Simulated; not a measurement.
**Geometry relaxation, with input and output: AlZnAsSe (part 1 of 2)**

- system: AlZnAsSe (interface cell, 12 atoms in the cell)
- method: DFT PBE, scalar-relativistic, plane waves, PAW, no spin polarisation

The structure derives from an entry of the Crystallography Open Database. It belongs to a series of runs on one base structure; here: coherent stack.

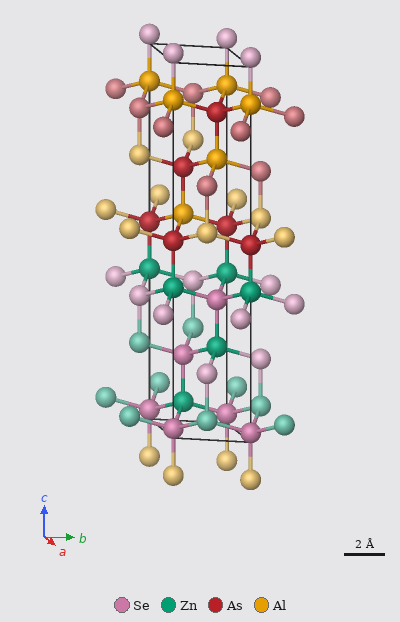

The structure as given in the input (ball-and-stick view of the reduced cell, seen slightly off an axis; neighbours outside the cell are drawn fainter). An atom can appear more than once, as a periodic image.

**Input file**
```yaml
crystal:
  lattice:
    - [4.0530231356, 0.0, 0.0]
    - [-2.0265115678, 3.5100209975, 0.0]
    - [12.1609285474, -7.0211153704, 19.8460179603]
  atoms:
    - { symbol: Se, position: [0.9496043537, 0.0503956463, 0.025193971] }
    - { symbol: Zn, position: [0.1995510466, -0.1995510466, 0.0668809172] }
    - { symbol: Se, position: [0.9493911254, 0.0506088746, 0.1919417558] }
    - { symbol: Zn, position: [0.1993378183, -0.1993378183, 0.233628702] }
    - { symbol: Se, position: [0.9491778971, 0.0508221029, 0.3586895406] }
    - { symbol: Zn, position: [0.19912459, -0.19912459, 0.4003764868] }
    - { symbol: As, position: [0.9491088035, 0.0508911965, 0.5253885044] }
    - { symbol: Al, position: [0.1991936835, -0.1991936835, 0.5670108564] }
    - { symbol: As, position: [0.9493220318, 0.0506779682, 0.6919740529] }
    - { symbol: Al, position: [0.1994069118, -0.1994069118, 0.7335964049] }
    - { symbol: As, position: [0.9495352602, 0.0504647398, 0.8585596014] }
    - { symbol: Al, position: [0.1996201402, -0.1996201402, 0.9001819534] }
basis:
  ecutwfc: 420
kpoints:
  mp_grid: { grid: [9, 9, 1] }
hamiltonian:
  xc: pbe
scf:
  occupations: { method: gaussian, width: 0.02 }
output:
  forces: true
  stress: true
  eigenvalues: true
  populations: true
  write_density: true
  write_potential: true
  elf: true
  volumetric_format: npy
relax:
  adjacent_minimum: "off"
  f_tol: 0.02
  max_steps: 70
  cell: { fix: [a, b, gamma], stress_tol: 0.15 }
```

Run on 1 thread of Arm Neoverse V2, 24 GiB of memory available, shared host.

Launched with:
```bash
dft run input.yaml --threads 1 --pin off --max-ram 2560MiB --backend cpu --events-out ev --progress --plain --runs-dir out
```

**Output**
```
Engine: dft, aarch64-unknown-linux-gnu
Pseudopotentials: kind: paw
Pseudopotential: Se, paw, valence charge 16, recommended cutoff 420 eV (normal), Se.paw
Pseudopotential: Zn, paw, valence charge 12, recommended cutoff 420 eV (normal), Zn.paw
Pseudopotential: As, paw, valence charge 15, recommended cutoff 420 eV (normal), As.paw
Pseudopotential: Al, paw, valence charge 3, recommended cutoff 420 eV (normal), Al.paw
Functional definition: PBE
  parameter kappa = 0.804
  parameter beta = 0.06672455060314922
  exchange = pbe_x(kappa = kappa, mu = beta*pi^2/3)
  correlation = pbe_c(beta = beta)
Crystal: 12 atoms, lattice volume = 282.333 Å³
Basis set: ecut = 420 eV, 5539 PW (Γ), exchange–correlation on 60×60×360 points (8 copies of the dense FFT grid, shifted against one another)
Bands: 83, of which v1, the nominal top of the filled ones, is band 69 counted from 1 (68 counted from 0)
Symmetry: 2 space group operations
Space group: Cm (ITA 8), of the structure as read, at distance tolerance 6.6e-5 Å
k-points: 25 of 81 (time reversal used)
Non-local potential: Se, projectors of the file, l = 0: 2, l = 1: 2, l = 2: 3, l = 3: 1
Non-local potential: Zn, projectors of the file, l = 0: 2, l = 1: 2, l = 2: 3, l = 3: 1
Non-local potential: As, projectors of the file, l = 0: 2, l = 1: 2, l = 2: 3, l = 3: 1
Non-local potential: Al, projectors of the file, l = 0: 2, l = 1: 2, l = 2: 1
PAW form: soft (Blöchl's): semilocal exchange-correlation on the pseudo side does not see the compensation charge
PAW one-centre angular grid: Se, 590 points (default); XC on 64 Gauss nodes
PAW one-centre angular grid: Zn, 590 points (default); XC on 64 Gauss nodes
PAW one-centre angular grid: As, 590 points (default); XC on 64 Gauss nodes
PAW one-centre angular grid: Al, 110 points (default); XC on 64 Gauss nodes
Initial density: superposition of atomic densities (neutral atoms: chi_scale 0, normalization atom), corrected by the library's trained network
Initial wavefunctions: pseudopotential atomic-orbital guess
Functional: x = pbe(κ = 0.804, μ = 0.2195149727645171), c = pbe(β = 0.06672455060314922)
SCF iter   1: F=—  HF=-42552.287234 eV  |F-HF|=—  |Δ(HF+E_count)|=         —  Δρ=1.59e-3  dr2=9.41e-2  ethr=1.77e-3  ⟨swp⟩=6.4  Hψ=8233  notcnv=0  defer=21
preconditioner: auto → Resta (q_TF=auto, 2.421 Å⁻¹)  ε∞=5.1  [insulator: Δε(μ)=0.775 eV  Ē_g=9.692 eV  σ=0.020 eV  W_gap=1.00  n_scr=80 (ndim 8)  ℏωp=19.5 eV  f_vac=0.058  D(μ)=0.00/eV (n_scr^D=0)  ε∞_Penn≈5.1]
SCF iter   2: F=—  HF=-42552.272587 eV  |F-HF|=—  |Δ(HF+E_count)|=   1.46e-2  Δρ=1.10e-3  dr2=1.39e-2  ethr=6.82e-5  ⟨swp⟩=2.2  Hψ=2561  notcnv=0  defer=177
SCF iter   3: F=—  HF=-42552.269545 eV  |F-HF|=—  |Δ(HF+E_count)|=   3.04e-3  Δρ=5.16e-4  dr2=1.62e-3  ethr=1.01e-5  ⟨swp⟩=2.0  Hψ=2951  notcnv=0  defer=178
SCF iter   4: F=—  HF=-42552.269408 eV  |F-HF|=—  |Δ(HF+E_count)|=   1.36e-4  Δρ=3.78e-4  dr2=3.49e-4  ethr=1.17e-6  ⟨swp⟩=2.0  Hψ=3598  notcnv=0  defer=178
SCF iter   5: F=—  HF=-42552.269240 eV  |F-HF|=—  |Δ(HF+E_count)|=   1.68e-4  Δρ=1.31e-4  dr2=4.52e-5  ethr=2.53e-7  ⟨swp⟩=2.0  Hψ=3375  notcnv=0  defer=178
SCF iter   6: F=—  HF=-42552.269303 eV  |F-HF|=—  |Δ(HF+E_count)|=   6.34e-5  Δρ=6.82e-5  dr2=1.42e-5  ethr=3.27e-8  ⟨swp⟩=2.0  Hψ=3542  notcnv=0  defer=178
SCF iter   7: F=—  HF=-42552.269310 eV  |F-HF|=—  |Δ(HF+E_count)|=   6.61e-6  Δρ=2.11e-5  dr2=1.78e-6  ethr=1.03e-8  ⟨swp⟩=2.0  Hψ=2756  notcnv=0  defer=178
SCF iter   8: F=—  HF=-42552.269312 eV  |F-HF|=—  |Δ(HF+E_count)|=   2.38e-6  Δρ=6.91e-6  dr2=1.44e-7  ethr=1.29e-9  ⟨swp⟩=2.0  Hψ=3497  notcnv=0  defer=178
SCF iter   9: F=-42552.269313 eV  HF=-42552.269313 eV  |F-HF|=1.48e-8  |Δ(HF+E_count)|=   7.26e-8  Δρ=3.39e-6  dr2=3.10e-8  ethr=7.25e-11  ⟨swp⟩=14.8  Hψ=16597  notcnv=0
SCF 1 converged in 9 iterations: F = -42552.269313 eV  dr2 = 3.10e-8
  greatest PAW one-centre occupation: 1.000 electrons in one spin orbital (limit 2), on the Se atom at site 4 (counted from 0), in its partial waves of l = 2
relax step   1: F+E_penalty+E_count = -42552.26931251 eV  Δ(F+E_penalty+E_count) = +0.000e0 eV  max|allowed force component| = 4.849e-1 eV/Å  Δτ_max = 0.0000 Å  P = +0.027 GPa  Ω = 282.333 Å³  fix = [a, b, gamma]  reactions: a +0.128, b +0.128 GPa; gamma -0.069 GPa/rad  (9 SCF iters, dr2 threshold 1.00e-7 eV, accepted)
Crystal: 12 atoms, lattice volume = 282.095 Å³
Initial density: handed on by an earlier stage of this run
Initial wavefunctions: those handed on with the density
iter 1 solved again at ethr=1.37e-5 eV; its pass at ethr=3.10e-3 eV (dr2=1.89e-2 eV) is discarded
SCF iter   1: F=—  HF=-42552.328309 eV  |F-HF|=—  |Δ(HF+E_count)|=         —  Δρ=2.85e-3  dr2=1.90e-2  ethr=1.37e-5  ⟨swp⟩=2.6  Hψ=8089  notcnv=0
preconditioner: auto → Resta (q_TF=auto, 2.422 Å⁻¹)  ε∞=5.1  [insulator: Δε(μ)=0.753 eV  Ē_g=9.701 eV  σ=0.020 eV  W_gap=1.00  n_scr=80 (ndim 8)  ℏωp=19.5 eV  f_vac=0.054  D(μ)=0.00/eV (n_scr^D=0)  ε∞_Penn≈5.1]
SCF iter   2: F=—  HF=-42552.323896 eV  |F-HF|=—  |Δ(HF+E_count)|=   4.41e-3  Δρ=1.43e-3  dr2=4.24e-3  ethr=1.37e-5  ⟨swp⟩=2.4  Hψ=2998  notcnv=0
SCF iter   3: F=—  HF=-42552.323020 eV  |F-HF|=—  |Δ(HF+E_count)|=   8.76e-4  Δρ=4.23e-4  dr2=5.21e-4  ethr=3.07e-6  ⟨swp⟩=2.2  Hψ=4155  notcnv=0
SCF iter   4: F=—  HF=-42552.323009 eV  |F-HF|=—  |Δ(HF+E_count)|=   1.08e-5  Δρ=2.66e-4  dr2=1.81e-4  ethr=3.78e-7  ⟨swp⟩=2.0  Hψ=2900  notcnv=0
SCF iter   5: F=—  HF=-42552.322951 eV  |F-HF|=—  |Δ(HF+E_count)|=   5.81e-5  Δρ=6.95e-5  dr2=2.95e-5  ethr=1.31e-7  ⟨swp⟩=2.0  Hψ=2893  notcnv=0
SCF iter   6: F=—  HF=-42552.322952 eV  |F-HF|=—  |Δ(HF+E_count)|=   8.71e-7  Δρ=2.25e-5  dr2=3.05e-6  ethr=2.14e-8  ⟨swp⟩=2.0  Hψ=3550  notcnv=0
SCF iter   7: F=-42552.322953 eV  HF=-42552.322953 eV  |F-HF|=2.02e-7  |Δ(HF+E_count)|=   1.41e-6  Δρ=1.10e-5  dr2=4.19e-7  ethr=8.70e-10  ⟨swp⟩=11.4  Hψ=18638  notcnv=0
SCF 2 converged in 7 iterations: F = -42552.322953 eV  dr2 = 4.19e-7
  greatest PAW one-centre occupation: 1.000 electrons in one spin orbital (limit 2), on the Se atom at site 2 (counted from 0), in its partial waves of l = 2
relax step   2: F+E_penalty+E_count = -42552.32295310 eV  Δ(F+E_penalty+E_count) = -5.364e-2 eV  max|allowed force component| = 1.200e-1 eV/Å  Δτ_max = 0.0473 Å  P = +0.115 GPa  Ω = 282.095 Å³  energy of the carried Pulay correction = +5.817e-5 eV  fix = [a, b, gamma]  reactions: a +0.196, b +0.196 GPa; gamma -0.119 GPa/rad  (7 SCF iters, dr2 threshold 1.20e-6 eV, accepted)
Crystal: 12 atoms, lattice volume = 282.600 Å³
iter 1 solved again at ethr=2.74e-6 eV; its pass at ethr=3.10e-3 eV (dr2=3.79e-3 eV) is discarded
SCF iter   1: F=—  HF=-42552.327490 eV  |F-HF|=—  |Δ(HF+E_count)|=         —  Δρ=1.30e-3  dr2=3.94e-3  ethr=2.74e-6  ⟨swp⟩=3.1  Hψ=7319  notcnv=0
preconditioner: auto → Resta (q_TF=auto, 2.421 Å⁻¹)  ε∞=5.1  [insulator: Δε(μ)=0.835 eV  Ē_g=9.678 eV  σ=0.020 eV  W_gap=1.00  n_scr=80 (ndim 8)  ℏωp=19.5 eV  f_vac=0.054  D(μ)=0.00/eV (n_scr^D=0)  ε∞_Penn≈5.1]
SCF iter   2: F=—  HF=-42552.326668 eV  |F-HF|=—  |Δ(HF+E_count)|=   8.21e-4  Δρ=6.32e-4  dr2=6.72e-4  ethr=2.74e-6  ⟨swp⟩=2.0  Hψ=2972  notcnv=0
SCF iter   3: F=—  HF=-42552.326608 eV  |F-HF|=—  |Δ(HF+E_count)|=   5.98e-5  Δρ=1.34e-4  dr2=4.71e-5  ethr=4.87e-7  ⟨swp⟩=2.0  Hψ=2927  notcnv=0
SCF iter   4: F=—  HF=-42552.326618 eV  |F-HF|=—  |Δ(HF+E_count)|=   1.01e-5  Δρ=9.16e-5  dr2=1.68e-5  ethr=3.42e-8  ⟨swp⟩=2.0  Hψ=3416  notcnv=0
SCF iter   5: F=—  HF=-42552.326612 eV  |F-HF|=—  |Δ(HF+E_count)|=   6.82e-6  Δρ=3.24e-5  dr2=2.65e-6  ethr=1.22e-8  ⟨swp⟩=2.0  Hψ=2888  notcnv=0
SCF iter   6: F=-42552.326611 eV  HF=-42552.326611 eV  |F-HF|=1.34e-7  |Δ(HF+E_count)|=   4.56e-7  Δρ=7.83e-6  dr2=2.58e-7  ethr=6.52e-10  ⟨swp⟩=11.6  Hψ=18342  notcnv=0
SCF 3 converged in 6 iterations: F = -42552.326611 eV  dr2 = 2.58e-7
relax step   3: F+E_penalty+E_count = -42552.32661125 eV  Δ(F+E_penalty+E_count) = -3.658e-3 eV  max|allowed force component| = 2.725e-2 eV/Å  Δτ_max = 0.0207 Å  P = +0.013 GPa  Ω = 282.600 Å³  energy of the carried Pulay correction = -6.499e-5 eV  fix = [a, b, gamma]  reactions: a +0.051, b +0.051 GPa; gamma -0.035 GPa/rad  (6 SCF iters, dr2 threshold 9.00e-7 eV, accepted)
Crystal: 12 atoms, lattice volume = 282.655 Å³
iter 1 solved again at ethr=3.15e-7 eV; its pass at ethr=3.10e-3 eV (dr2=4.35e-4 eV) is discarded
SCF iter   1: F=—  HF=-42552.326810 eV  |F-HF|=—  |Δ(HF+E_count)|=         —  Δρ=3.63e-4  dr2=4.45e-4  ethr=3.15e-7  ⟨swp⟩=2.0  Hψ=7081  notcnv=0
preconditioner: auto → Resta (q_TF=auto, 2.421 Å⁻¹)  ε∞=5.1  [insulator: Δε(μ)=0.842 eV  Ē_g=9.676 eV  σ=0.020 eV  W_gap=1.00  n_scr=80 (ndim 8)  ℏωp=19.5 eV  f_vac=0.054  D(μ)=0.00/eV (n_scr^D=0)  ε∞_Penn≈5.1]
SCF iter   2: F=—  HF=-42552.326730 eV  |F-HF|=—  |Δ(HF+E_count)|=   8.00e-5  Δρ=1.78e-4  dr2=5.87e-5  ethr=3.15e-7  ⟨swp⟩=1.8  Hψ=2159  notcnv=0
SCF iter   3: F=—  HF=-42552.326736 eV  |F-HF|=—  |Δ(HF+E_count)|=   5.67e-6  Δρ=4.43e-5  dr2=4.45e-6  ethr=4.25e-8  ⟨swp⟩=2.1  Hψ=3768  notcnv=0
SCF iter   4: F=—  HF=-42552.326788 eV  |F-HF|=—  |Δ(HF+E_count)|=   5.18e-5  Δρ=3.02e-5  dr2=1.75e-6  ethr=3.22e-9  ⟨swp⟩=2.0  Hψ=3800  notcnv=0
SCF iter   5: F=—  HF=-42552.326787 eV  |F-HF|=—  |Δ(HF+E_count)|=   8.21e-7  Δρ=9.26e-6  dr2=2.26e-7  ethr=1.27e-9  ⟨swp⟩=2.0  Hψ=2890  notcnv=0
SCF iter   6: F=-42552.326787 eV  HF=-42552.326787 eV  |F-HF|=1.18e-8  |Δ(HF+E_count)|=   2.16e-8  Δρ=2.32e-6  dr2=2.30e-8  ethr=3.36e-11  ⟨swp⟩=10.1  Hψ=13683  notcnv=0
SCF 4 converged in 6 iterations: F = -42552.326787 eV  dr2 = 2.30e-8
relax step   4: F+E_penalty+E_count = -42552.32678702 eV  Δ(F+E_penalty+E_count) = -1.758e-4 eV  max|allowed force component| = 1.118e-2 eV/Å  Δτ_max = 0.0059 Å  P = +0.003 GPa  Ω = 282.655 Å³  energy of the carried Pulay correction = -7.851e-5 eV  fix = [a, b, gamma]  reactions: a +0.011, b +0.011 GPa; gamma -0.014 GPa/rad  (6 SCF iters, dr2 threshold 4.64e-8 eV, accepted)
Initial wavefunctions: pseudopotential atomic-orbital guess (no wavefunctions were taken with the density)
iter 1 solved again at ethr=4.30e-8 eV; its pass at ethr=3.10e-3 eV (dr2=5.93e-5 eV) is discarded
SCF iter   1: F=—  HF=-42552.326415 eV  |F-HF|=—  |Δ(HF+E_count)|=         —  Δρ=6.73e-5  dr2=2.90e-7  ethr=4.30e-8  ⟨swp⟩=3.3  Hψ=13798  notcnv=0
preconditioner: auto → Resta (q_TF=auto, 2.421 Å⁻¹)  ε∞=5.1  [insulator: Δε(μ)=0.835 eV  Ē_g=9.674 eV  σ=0.020 eV  W_gap=1.00  n_scr=80 (ndim 8)  ℏωp=19.5 eV  f_vac=0.054  D(μ)=0.00/eV (n_scr^D=0)  ε∞_Penn≈5.1]
SCF iter   2: F=—  HF=-42552.326755 eV  |F-HF|=—  |Δ(HF+E_count)|=   3.40e-4  Δρ=3.41e-5  dr2=7.99e-8  ethr=2.10e-10  ⟨swp⟩=2.0  Hψ=3457  notcnv=0
SCF iter   3: F=—  HF=-42552.326851 eV  |F-HF|=—  |Δ(HF+E_count)|=   9.56e-5  Δρ=1.31e-6  dr2=4.08e-9  ethr=5.79e-11  ⟨swp⟩=2.0  Hψ=2924  notcnv=0
SCF iter   4: F=-42552.326851 eV  HF=-42552.326851 eV  |F-HF|=6.66e-9  |Δ(HF+E_count)|=   4.70e-8  Δρ=5.88e-7  dr2=1.01e-9  ethr=1.00e-12  ⟨swp⟩=7.7  Hψ=11723  notcnv=0
SCF 5 converged in 4 iterations: F = -42552.326851 eV  dr2 = 1.01e-9
relax step   5: F+E_penalty+E_count = -42552.32685108 eV  Δ(F+E_penalty+E_count) = -6.406e-5 eV  max|allowed force component| = 1.119e-2 eV/Å  Δτ_max = 0.0000 Å  P = +0.004 GPa  Ω = 282.655 Å³  fix = [a, b, gamma]  reactions: a +0.011, b +0.011 GPa; gamma -0.014 GPa/rad  stress off target by 1.16e-2 GPa on what of the cell is left free  SCF on the basis re-selected at this cell (its energy is not comparable with the rows above)  (4 SCF iters)
```

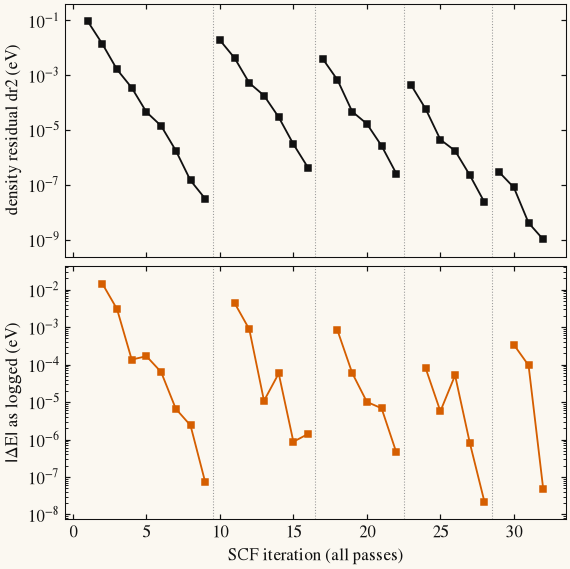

Convergence of the self-consistent field: density residual dr2 and size of the energy change against the SCF iteration. The dotted lines part the SCF passes of the relaxation: geometry steps, rejected trials and re-solves on a re-selected basis. The 5 passes take 4 to 9 iterations each, 32 in all.

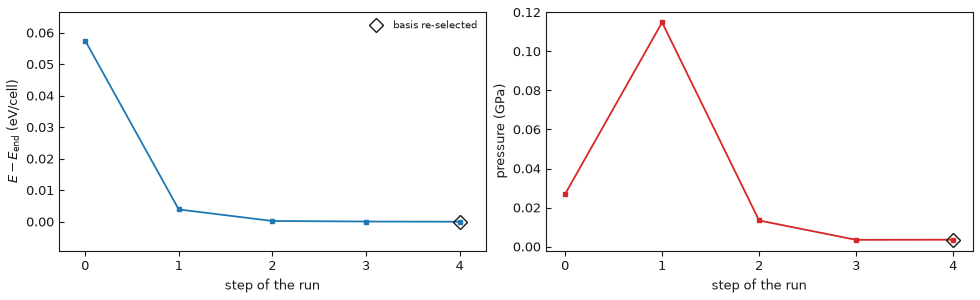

Progress of the relaxation, step by step (the first geometry is step 0 here and step 1 in the log).

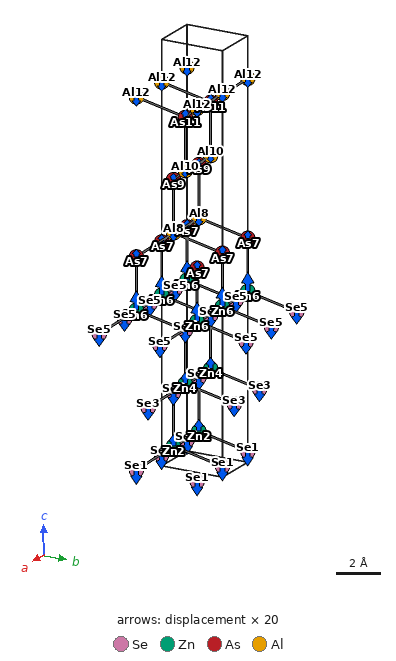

The starting structure with the displacements as blue arrows, magnified 20 times (ball-and-stick view of the reduced cell, repeated 2 × 1 × 1, with bonded neighbours outside it, seen slightly off an axis). After 3 geometry steps the energy has fallen by 57.5 meV per cell of the calculation. The largest force component goes from 0.48 to 0.011 eV/Å. Pressure: 0.03 GPa at the start and 0.00 GPa at the end. The atom that moves furthest relative to the cell is Zn6 (0.047 Å). Largest moves by element: Zn 0.047 Å, Se 0.036 Å, Al 0.023 Å, As 0.021 Å. The volume changes by +0.1 %, with a = b stay at 4.053 Å, c 19.846 → 19.869 Å (+0.1 %). Among the contacts that change: Zn2–Se3 2.482 → 2.425 Å, Al10–As11 2.480 → 2.521 Å, Se5–Zn6 2.482 → 2.509 Å, Zn6–As7 2.481 → 2.456 Å. A last SCF at the same geometry on a re-selected plane-wave basis shifts the energy by −0.1 meV per cell of the calculation. (Atoms are counted from 1 in the order of the input.)

```
basis re-selected at this cell: Δ(F+E_penalty+E_count) = -6.406e-5 eV, ΔP = +0.000 GPa vs the last step (what re-selecting the basis moved, of the pressure what is left beyond the Pulay correction that the steps carried, after the strain that the cell walked since its last selection, with what the two solves' SCF thresholds leave and, on support functions, any second-order correction that the steps lacked; it is no measure of the basis error at this ecutwfc). This SCF's stress stands 1.16e-2 GPa from its target on what of the cell is left free (relax.cell.stress_tol is 1.50e-1 GPa) and its largest allowed force component is 1.12e-2 eV/Å (relax.f_tol is 2.00e-2 eV/Å): within both
SCF converged after 4 iterations
Free energy (F): -42552.326851 eV
Harris-Foulkes:  -42552.326851 eV  (|F-HF|=6.66e-9)
Internal energy: -42552.326851 eV  (E = F + TS)
E sigma→0 (E₀):  -42552.326851 eV
Fermi energy:    6.965859 eV
--- Per-component energies (eV) ---
  E_band       = -2005.417154
  E_kinetic    = 1125.243573
  E_local      = -24840.264159  (includes V_loc(G=0)·N_el)
  E_nonlocal   = -1924.747606
  E_hartree    = 12129.883681
  E_xc         = -1079.055485
  E_vxc        = -772.508242  (∫ρ·V_xc dr)
  E_paw        = -18127.752920  (= ΣΔE_a)
  E_vpaw       = 147.095846  (= ΣTr[D̂ρ^β])
  E_aug_tail   = -0.002804  (compensation charges beyond the density's cutoff)
  E_ewald      = -9835.631131
  E_smearing   = -0.000000  (= −TS)
  E_closure    = 0.000000  (closes the sum)
  Σ components = -42552.326851   (vs F -42552.326851, Δ=0.00e0)
```

Run time: the PBE cell relaxation behind this (12 atoms in its input) needed 6.5 min of wall time on one thread of Arm Neoverse V2. The machine was shared with other jobs. The program was a development build.
